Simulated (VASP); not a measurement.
# Sc2MnSe4: structure and properties in VASP, part 2 of 11

What structure and properties does PBEsol + U give Sc2MnSe4, and how near are they to the measured ones? The start is a computed cell from the Materials Project.

VASP 6.6.1; PBEsol, DFT+U (Mn d 4 eV), spin-polarised from a ferromagnetic start; plane waves and PAW (Sc_sv, Mn_pv, Se).

So far: Starting point; Relaxing cell and atoms (PBEsol + U).

**2. Relaxing cell and atoms (PBEsol + U) (continued)**

Parts of OUTCAR (step 2):

```text
ion  position               nearest neighbor table
   1  0.125  0.125  0.125-   7 2.71   8 2.71   9 2.71  11 2.71  13 2.71  14 2.71
   2  0.625  0.125  0.125-  10 2.71  12 2.71   7 2.71   8 2.71  13 2.71  14 2.71
   3  0.125  0.625  0.125-  10 2.71  12 2.71   8 2.71  11 2.71   9 2.71  13 2.71
   4  0.125  0.125  0.625-  10 2.71  12 2.71   7 2.71  11 2.71   9 2.71  14 2.71
   5  0.500  0.500  0.500-   7 2.53  11 2.53  13 2.53  12 2.53
   6  0.750  0.750  0.750-   8 2.53   9 2.53  14 2.53  10 2.53
   7  0.369  0.894  0.369-   5 2.53   1 2.71   4 2.71   2 2.71
   8  0.881  0.881  0.356-   6 2.53   1 2.71   3 2.71   2 2.71
   9  0.356  0.881  0.881-   6 2.53   1 2.71   4 2.71   3 2.71
  10  0.881  0.881  0.881-   6 2.53   3 2.71   4 2.71   2 2.71
  11  0.894  0.369  0.369-   5 2.53   1 2.71   4 2.71   3 2.71
  12  0.369  0.369  0.369-   5 2.53   3 2.71   4 2.71   2 2.71
  13  0.369  0.369  0.894-   5 2.53   1 2.71   3 2.71   2 2.71
  14  0.881  0.356  0.881-   6 2.53   1 2.71   4 2.71   2 2.71

  LATTYP: Found a face centered cubic cell.
 ALAT       =    11.1268180134

 Subroutine GETGRP returns: Found 48 space group operations
 (whereof 24 operations were pure point group operations)

The static configuration has the point symmetry T_d .
 The point group associated with its full space group is O_h .

 Found      8 irreducible k-points:

   k-points           NKPTS =      8   k-points in BZ     NKDIM =      8   number of bands    NBANDS=     85

   dimension x,y,z NGX =    54 NGY =   54 NGZ =   54
   dimension x,y,z NGXF=   108 NGYF=  108 NGZF=  108

   ENCUT  =  400.0 eV  29.40 Ry    5.42 a.u.  12.83 12.83 12.83*2*pi/ulx,y,z

   NELECT =     118.0000    total number of electrons

 k-points in reciprocal lattice and weights: Automatic mesh
   0.00000000  0.00000000  0.00000000       0.016
   0.25000000  0.00000000  0.00000000       0.125
   0.50000000  0.00000000  0.00000000       0.062
   0.25000000  0.25000000  0.00000000       0.094
   0.50000000  0.25000000  0.00000000       0.375
  -0.25000000  0.25000000  0.00000000       0.188
   0.50000000  0.50000000  0.00000000       0.047
  -0.25000000  0.50000000  0.25000000       0.094

atom =   5  type =  2  l = 2

 onsite density matrix

spin component  1

  0.9351 -0.0000  0.0000  0.0000 -0.0000
 -0.0000  0.9351 -0.0000  0.0000  0.0000
  0.0000 -0.0000  0.9323 -0.0000 -0.0000
  0.0000  0.0000 -0.0000  0.9351 -0.0000
 -0.0000  0.0000 -0.0000 -0.0000  0.9323

spin component  2

  0.0598  0.0000 -0.0000 -0.0000  0.0000
  0.0000  0.0598 -0.0000 -0.0000  0.0000
 -0.0000 -0.0000  0.0204 -0.0000  0.0000
 -0.0000 -0.0000 -0.0000  0.0598  0.0000
  0.0000  0.0000  0.0000  0.0000  0.0204

 occupancies and eigenvectors

  o =  0.0204  v =  0.0000  0.0000  0.0000  0.0000  0.0000  0.0000 -0.0000  0.9995 -0.0000 -0.0305      0.0000  0.0000  0.0000  0.0000  0.0000  0.0000  0.0000  0.0000  0.0000  0.0000
  o =  0.0204  v =  0.0000  0.0000  0.0000  0.0000  0.0000  0.0000 -0.0000 -0.0305 -0.0000 -0.9995      0.0000  0.0000  0.0000  0.0000  0.0000  0.0000  0.0000  0.0000  0.0000  0.0000
  o =  0.0598  v =  0.0000  0.0000  0.0000  0.0000  0.0000  0.0000  0.0216  0.0000  0.9998 -0.0000      0.0000  0.0000  0.0000  0.0000  0.0000  0.0000  0.0000  0.0000  0.0000  0.0000
  o =  0.0598  v =  0.0000  0.0000  0.0000  0.0000  0.0000  0.0000  0.9998  0.0000 -0.0216 -0.0000      0.0000  0.0000  0.0000  0.0000  0.0000  0.0000  0.0000  0.0000  0.0000  0.0000
  o =  0.0598  v =  0.0000  0.0000  0.0000  0.0000  0.0000  1.0000  0.0000  0.0000  0.0000  0.0000      0.0000  0.0000  0.0000  0.0000  0.0000  0.0000  0.0000  0.0000  0.0000  0.0000
  o =  0.9323  v =  0.0000  0.0000  0.0424 -0.0000 -0.9991  0.0000  0.0000  0.0000  0.0000  0.0000      0.0000  0.0000  0.0000  0.0000  0.0000  0.0000  0.0000  0.0000  0.0000  0.0000
  o =  0.9323  v =  0.0000  0.0000  0.9991  0.0000  0.0424  0.0000  0.0000  0.0000  0.0000  0.0000      0.0000  0.0000  0.0000  0.0000  0.0000  0.0000  0.0000  0.0000  0.0000  0.0000
  o =  0.9351  v =  0.0000  0.0567 -0.0000  0.9984 -0.0000  0.0000  0.0000  0.0000  0.0000  0.0000      0.0000  0.0000  0.0000  0.0000  0.0000  0.0000  0.0000  0.0000  0.0000  0.0000
  o =  0.9351  v =  0.0000  0.9984 -0.0000 -0.0567  0.0000  0.0000  0.0000  0.0000  0.0000  0.0000      0.0000  0.0000  0.0000  0.0000  0.0000  0.0000  0.0000  0.0000  0.0000  0.0000
  o =  0.9351  v =  1.0000  0.0000  0.0000  0.0000  0.0000  0.0000  0.0000  0.0000  0.0000  0.0000      0.0000  0.0000  0.0000  0.0000  0.0000  0.0000  0.0000  0.0000  0.0000  0.0000

atom =   6  type =  2  l = 2

 onsite density matrix

spin component  1

  0.9351 -0.0000  0.0000  0.0000 -0.0000
 -0.0000  0.9351 -0.0000  0.0000  0.0000
  0.0000 -0.0000  0.9323 -0.0000  0.0000
  0.0000  0.0000 -0.0000  0.9351 -0.0000
 -0.0000  0.0000  0.0000 -0.0000  0.9323

spin component  2

  0.0598  0.0000 -0.0000 -0.0000  0.0000
  0.0000  0.0598 -0.0000 -0.0000  0.0000
 -0.0000 -0.0000  0.0204 -0.0000 -0.0000
 -0.0000 -0.0000 -0.0000  0.0598  0.0000
  0.0000  0.0000 -0.0000  0.0000  0.0204

 occupancies and eigenvectors

  o =  0.0204  v =  0.0000  0.0000  0.0000  0.0000  0.0000  0.0000 -0.0000  0.9992 -0.0000  0.0395      0.0000  0.0000  0.0000  0.0000  0.0000  0.0000  0.0000  0.0000  0.0000  0.0000
  o =  0.0204  v =  0.0000  0.0000  0.0000  0.0000  0.0000  0.0000  0.0000 -0.0395  0.0000  0.9992      0.0000  0.0000  0.0000  0.0000  0.0000  0.0000  0.0000  0.0000  0.0000  0.0000
  o =  0.0598  v =  0.0000  0.0000  0.0000  0.0000  0.0000  0.0000 -0.0244  0.0000  0.9997 -0.0000      0.0000  0.0000  0.0000  0.0000  0.0000  0.0000  0.0000  0.0000  0.0000  0.0000
  o =  0.0598  v =  0.0000  0.0000  0.0000  0.0000  0.0000  1.0000  0.0000  0.0000  0.0000  0.0000      0.0000  0.0000  0.0000  0.0000  0.0000  0.0000  0.0000  0.0000  0.0000  0.0000
  o =  0.0598  v =  0.0000  0.0000  0.0000  0.0000  0.0000  0.0000 -0.9997 -0.0000 -0.0244  0.0000      0.0000  0.0000  0.0000  0.0000  0.0000  0.0000  0.0000  0.0000  0.0000  0.0000
  o =  0.9323  v =  0.0000 -0.0000 -0.3591  0.0000  0.9333  0.0000  0.0000  0.0000  0.0000  0.0000      0.0000  0.0000  0.0000  0.0000  0.0000  0.0000  0.0000  0.0000  0.0000  0.0000
  o =  0.9323  v =  0.0000  0.0000  0.9333  0.0000  0.3591  0.0000  0.0000  0.0000  0.0000  0.0000      0.0000  0.0000  0.0000  0.0000  0.0000  0.0000  0.0000  0.0000  0.0000  0.0000
  o =  0.9351  v =  0.0000  0.9994 -0.0000  0.0355  0.0000  0.0000  0.0000  0.0000  0.0000  0.0000      0.0000  0.0000  0.0000  0.0000  0.0000  0.0000  0.0000  0.0000  0.0000  0.0000
  o =  0.9351  v =  0.0000 -0.0355 -0.0000  0.9994 -0.0000  0.0000  0.0000  0.0000  0.0000  0.0000      0.0000  0.0000  0.0000  0.0000  0.0000  0.0000  0.0000  0.0000  0.0000  0.0000
  o =  0.9351  v =  1.0000  0.0000  0.0000  0.0000  0.0000  0.0000  0.0000  0.0000  0.0000  0.0000      0.0000  0.0000  0.0000  0.0000  0.0000  0.0000  0.0000  0.0000  0.0000  0.0000

 average (electrostatic) potential at core
       1 -47.8780       2 -47.8780       3 -47.8780       4 -47.8780       5 -71.6248
       6 -71.6248       7 -54.1784       8 -54.1784       9 -54.1784      10 -54.1784
      11 -54.1784      12 -54.1784      13 -54.1784      14 -54.1784

 E-fermi :   3.3710

 spin component 1
 k-point     1 :       0.0000    0.0000    0.0000
  band No.  band energies     occupation
    ...
     60       1.7498      1.00000
     61       1.7498      1.00000
     62       3.1331      1.00000
     63       3.1331      1.00000
     64       3.1331      1.00000
     65       3.6161      0.00000
     66       4.1050      0.00000
     67       4.1050      0.00000
     68       4.8985      0.00000
     69       4.8985      0.00000
    ...

 k-point     2 :       0.2500    0.0000    0.0000
  band No.  band energies     occupation
    ...
     60       1.8160      1.00000
     61       1.9336      1.00000
     62       2.0600      1.00000
     63       2.9257      1.00000
     64       2.9257      1.00000
     65       4.0921      0.00000
     66       4.4037      0.00000
     67       4.4037      0.00000
     68       5.0285      0.00000
     69       5.0376      0.00000
    ...

 k-point     3 :       0.5000    0.0000    0.0000
  band No.  band energies     occupation
    ...
     60       2.0738      1.00000
     61       2.1165      1.00000
     62       2.1165      1.00000
     63       2.6305      1.00000
     64       2.6305      1.00000
     65       4.6427      0.00000
     66       4.6427      0.00000
     67       4.6658      0.00000
     68       4.8108      0.00000
     69       5.2289      0.00000
    ...

 k-point     4 :       0.2500    0.2500    0.0000
  band No.  band energies     occupation
    ...
     60       1.8150      1.00000
     61       1.8150      1.00000
     62       2.1201      1.00000
     63       2.6943      1.00000
     64       2.6943      1.00000
     65       4.0887      0.00000
     66       4.5760      0.00000
     67       4.5862      0.00000
     68       4.7630      0.00000
     69       5.2535      0.00000
    ...

 k-point     5 :       0.5000    0.2500    0.0000
  band No.  band energies     occupation
    ...
     60       1.8044      1.00000
     61       1.8885      1.00000
     62       2.0265      1.00000
     63       2.2208      1.00000
     64       2.4304      1.00000
     65       4.4914      0.00000
     66       4.7642      0.00000
     67       4.8888      0.00000
     68       5.0498      0.00000
     69       5.1572      0.00000
    ...

 k-point     6 :      -0.2500    0.2500    0.0000
  band No.  band energies     occupation
    ...
     60       1.7389      1.00000
     61       1.9524      1.00000
     62       2.0211      1.00000
     63       2.2266      1.00000
     64       2.6961      1.00000
     65       4.5639      0.00000
     66       4.6359      0.00000
     67       4.7877      0.00000
     68       5.0025      0.00000
     69       5.0609      0.00000
    ...

  Total        0.0051214      0.0051214      0.0051214     -0.0000000      0.0000000     -0.0000000
  in kB        0.0242056      0.0242056      0.0242056     -0.0000000      0.0000000     -0.0000000
  external PRESSURE =       0.0242056 kB  Pullay stress =       0.0000000 kB

  energy-cutoff  :      400.00
  volume of cell :      338.99
      direct lattice vectors                 reciprocal lattice vectors
    -0.000000000  5.534154288  5.534154288    -0.090348041  0.090348041  0.090348041
     5.534154288 -0.000000000  5.534154288     0.090348041 -0.090348041  0.090348041
     5.534154288  5.534154288 -0.000000000     0.090348041  0.090348041 -0.090348041

 POSITION                                       TOTAL-FORCE (eV/Angst)
 -----------------------------------------------------------------------------------
      1.38354      1.38354      1.38354         0.000000      0.000000      0.000000
      1.38354      4.15062      4.15062         0.000000      0.000000      0.000000
      4.15062      1.38354      4.15062         0.000000      0.000000      0.000000
      4.15062      4.15062      1.38354         0.000000      0.000000      0.000000
      5.53415      5.53415      5.53415         0.000000      0.000000      0.000000
      8.30123      8.30123      8.30123         0.000000      0.000000      0.000000
      6.99924      4.06907      6.99924        -0.002271      0.002271     -0.002271
      6.83615      6.83615      9.76632         0.002271      0.002271     -0.002271
      9.76632      6.83615      6.83615        -0.002271      0.002271      0.002271
      9.76632      9.76632      9.76632        -0.002271     -0.002271     -0.002271
      4.06907      6.99924      6.99924         0.002271     -0.002271     -0.002271
      4.06907      4.06907      4.06907         0.002271      0.002271      0.002271
      6.99924      6.99924      4.06907        -0.002271     -0.002271      0.002271
      6.83615      9.76632      6.83615         0.002271     -0.002271      0.002271
 -----------------------------------------------------------------------------------
    total drift:                                0.000000      0.000000      0.000000

  FREE ENERGIE OF THE ION-ELECTRON SYSTEM (eV)
  ---------------------------------------------------
  free  energy   TOTEN  =       -92.2260059474 eV

  energy  without entropy=      -92.2260059474  energy(sigma->0) =      -92.22600595

 reached required accuracy - stopping structural energy minimisation

 total charge
# of ion       s       p       d       tot
------------------------------------------
    1        2.194   6.167   0.987   9.348
    2        2.194   6.167   0.987   9.348
    3        2.194   6.167   0.987   9.348
    4        2.194   6.167   0.987   9.348
    5        0.265   6.193   4.873  11.331
    6        0.265   6.193   4.873  11.331
    7        1.439   2.472   0.018   3.929
    8        1.439   2.472   0.018   3.929
    9        1.439   2.472   0.018   3.929
   10        1.439   2.472   0.018   3.929
   11        1.439   2.472   0.018   3.929
   12        1.439   2.472   0.018   3.929
   13        1.439   2.472   0.018   3.929
   14        1.439   2.472   0.018   3.929
--------------------------------------------------
tot         20.818  56.831  13.839  91.488

 magnetization (x)
# of ion       s       p       d       tot
------------------------------------------
    1        0.003   0.004   0.044   0.052
    2        0.003   0.004   0.044   0.052
    3        0.003   0.004   0.044   0.052
    4        0.003   0.004   0.044   0.052
    5        0.040   0.045   4.440   4.525
    6        0.040   0.045   4.440   4.525
    7        0.001  -0.008   0.005  -0.002
    8        0.001  -0.008   0.005  -0.002
    9        0.001  -0.008   0.005  -0.002
   10        0.001  -0.008   0.005  -0.002
   11        0.001  -0.008   0.005  -0.002
   12        0.001  -0.008   0.005  -0.002
   13        0.001  -0.008   0.005  -0.002
   14        0.001  -0.008   0.005  -0.002
--------------------------------------------------
tot          0.102   0.045   9.094   9.241

[... 6 further parts left out ...]
```

CONTCAR:

```
Sc2MnSe4
   1.00000000000000
    -0.0000000000000000    5.5341542877886827    5.5341542877886827
     5.5341542877886827   -0.0000000000000000    5.5341542877886827
     5.5341542877886827    5.5341542877886827   -0.0000000000000000
  Sc              Mn              Se
     4     2     8
Direct
     0.1250000000000000    0.1250000000000000    0.1250000000000000
     0.6250000000000000    0.1250000000000000    0.1250000000000000
     0.1250000000000000    0.6250000000000000    0.1250000000000000
     0.1250000000000000    0.1250000000000000    0.6250000000000000
     0.5000000000000000    0.5000000000000000    0.5000000000000000
     0.7500000000000000    0.7500000000000000    0.7500000000000000
     0.3676324757668443    0.8971025626994733    0.3676324757668443
     0.8823675242331557    0.8823675242331557    0.3528974373005267
     0.3528974373005267    0.8823675242331557    0.8823675242331557
     0.8823675242331557    0.8823675242331557    0.8823675242331557
     0.8971025626994733    0.3676324757668443    0.3676324757668443
     0.3676324757668443    0.3676324757668443    0.3676324757668443
     0.3676324757668443    0.3676324757668443    0.8971025626994733
     0.8823675242331557    0.3528974373005267    0.8823675242331557
```

The magnetic state follows from one typed start and may not be the lowest. Experiment finds antiferromagnetic order in this phase (below 2.04 K, arxiv:2204.00677), so this ferromagnetic run describes another state. The gap is read on the k-mesh alone, so it is an upper bound where the band edges lie off the mesh. The PAW data sets were made with PBE, which is usual practice but a small mismatch for other functionals. The run keeps the 48 symmetry operations of its start, so it cannot find a distortion of lower symmetry.

Step by step:

| step | energy less that of the first step (eV) | largest force (eV/Å) | pressure (GPa) | volume (Å³) |
| --- | --- | --- | --- | --- |
| 1 | 0.0000 | 0.2864 | -1.28 | 344.39 |
| 2 | -0.0321 | 0.0137 | 0.83 | 334.68 |
| 3 | -0.0392 | 0.0980 | 0.18 | 337.52 |
| 4 | -0.0426 | 0.0403 | 0.08 | 338.34 |
| 5 | -0.0433 | 0.0039 | 0.00 | 338.99 |

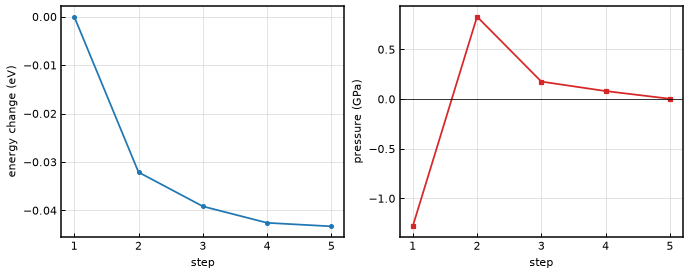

Energy and pressure along the relaxation.

```
conventional cell, symmetrised  before   after  change
                         a (Å)  11.127  11.068  -0.5 %
                         b (Å)  11.127  11.068  -0.5 %
                         c (Å)  11.127  11.068  -0.5 %
              volume (Å³/atom)   24.60   24.21  -1.6 %
```

The atoms that moved most (Å, as changes of fractional coordinates times the final cell):

```csv
atom,dx,dy,dz,length
Se14,-0.011,0.011,-0.011,0.019
Se9,0.011,-0.011,-0.011,0.019
Se8,-0.011,-0.011,0.011,0.019
Se7,0.011,-0.011,0.011,0.019
Se11,-0.011,0.011,0.011,0.019
Se13,0.011,0.011,-0.011,0.019
Se12,-0.011,-0.011,-0.011,0.019
Se10,0.011,0.011,0.011,0.019
```

The relaxed structure:

```xyz
14
Lattice="0.0000 5.5342 5.5342 5.5342 0.0000 5.5342 5.5342 5.5342 0.0000" Properties=species:S:1:pos:R:3 pbc="T T T"
Sc    1.3835    1.3835    1.3835
Sc    1.3835    4.1506    4.1506
Sc    4.1506    1.3835    4.1506
Sc    4.1506    4.1506    1.3835
Mn    5.5342    5.5342    5.5342
Mn    8.3012    8.3012    8.3012
Se    6.9992    4.0691    6.9992
Se    6.8361    6.8361    9.7663
Se    9.7663    6.8361    6.8361
Se    9.7663    9.7663    9.7663
Se    4.0691    6.9992    6.9992
Se    4.0691    4.0691    4.0691
Se    6.9992    6.9992    4.0691
Se    6.8361    9.7663    6.8361
```

This step gave:

* electrons: 118
* bands: 85
* irreducible k-points: 8
* symmetry operations: 48
* free energy (TOTEN): -92.2260 eV
* Fermi energy: 3.371 eV
* pressure: 0.002421 GPa
* moment of the cell, from the last line of the log: 10 μB
* metallic: no
* valence top at k: 0, 0, 0
* conduction bottom at k: 0, 0, 0
* least direct gap at k: 0, 0, 0
* SCF cycles over all ionic steps: 50
* gap on the k-mesh: 0.4830 eV
* least direct gap on the k-mesh: 0.4830 eV

Spin moment in the PAW sphere by atom:

| atom | spin moment in the PAW sphere (μB) |
| --- | --- |
| Sc1 | 0.05 |
| Sc2 | 0.05 |
| Sc3 | 0.05 |
| Sc4 | 0.05 |
| Mn5 | 4.53 |
| Mn6 | 4.53 |
| Se7 | 0.00 |
| Se8 | 0.00 |
| Se9 | 0.00 |
| Se10 | 0.00 |
| Se11 | 0.00 |
| Se12 | 0.00 |
| Se13 | 0.00 |
| Se14 | 0.00 |

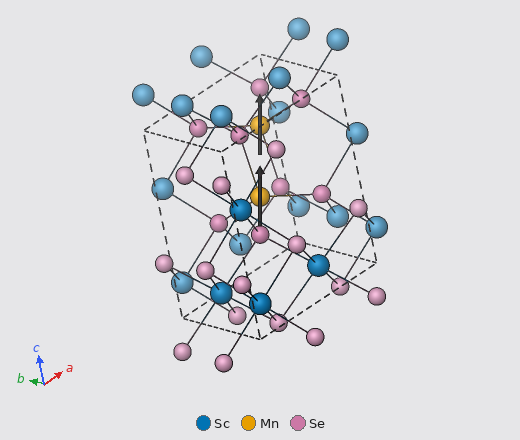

Spin moment in the PAW sphere as arrows, the longest 4.53 μB. Up and down stand for the sign. Arrows give size and sign along the axis of quantisation, drawn up and down the page. Some periodic images of atoms are drawn too.

It ends with a largest force of 0.004 eV/Å and a pressure of 0.00 GPa.

Wall times in the study that this comes from, which may hold more runs than are used here (VASP, PBEsol+U, spin-polarised, Sc2MnSe4, 14 atoms, cutoff 400 eV), all on 8 MPI ranks of Intel Xeon 6975P-C (Granite Rapids), shared host:

| run | k-mesh | runs | wall time |
| --- | --- | --- | --- |
| cell relaxation | 4×4×4 | 2 | 60 s to 3.1 min each |
| SCF | 4×4×4 | 8 | 44 to 65 s each |
| SCF and bands | 4×4×4 | 1 | 7.4 min |
| SCF and DOS | 5×5×5 | 1 | 1.7 min |
| SCF and optical response | 5×5×5 | 1 | 2.8 min |

(Continued in part 3 of 11.)

[Lines on the potential files, build, host, timing and source positions are cut from VASP's logs without a mark.]

[Logs are printed without paths, hosts, clocks, repeated set-up lines and the standing remarks that a program may print on its own settings, such as how far it seeks lower states.]

[Hosts, paths, dates, database ids (printed as entryN), source tags and the programs' standing remarks are cut or masked in the printed files.]

[A measured line is paired with the nearest computed mode of its activity, which favours agreement.]

[In band tables of VASP the shares of atoms and orbitals are scaled to a sum of 1 inside the atoms' spheres.]
